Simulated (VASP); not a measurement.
# Magnetic order in a calculation of FeNi

FeNi (space group R3̄m, No. 166). Collinear spins, PBEsol+U in VASP. Arrows show the moments; their direction in space is only a way to draw them. Other atoms are drawn small. Thin lines mark a cell that repeats in the calculation.

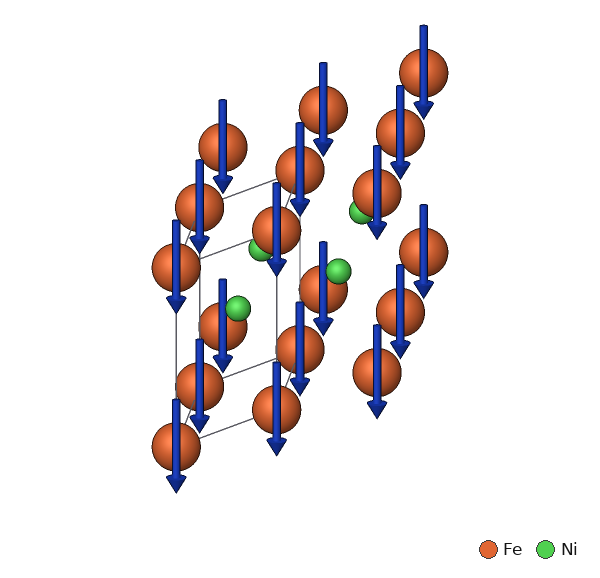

The Fe atoms carry 3.27 μB each, as VASP attributes them to the atoms. Weaker moments, up to 0.39 μB on Ni, have no arrow. The cell that ran holds one such atom, so the moments of all Fe atoms are parallel by construction. Whether this order is the lowest in energy takes runs of other orders to tell.

Cost of the run (VASP, SCF and DOS, PBEsol+U, spin-polarised, FeNi, 2 atoms, k-mesh 8×8×8, cutoff 350 eV): 56 s of wall time on 2 MPI ranks of AMD EPYC 7R43 (Zen 3), shared host.
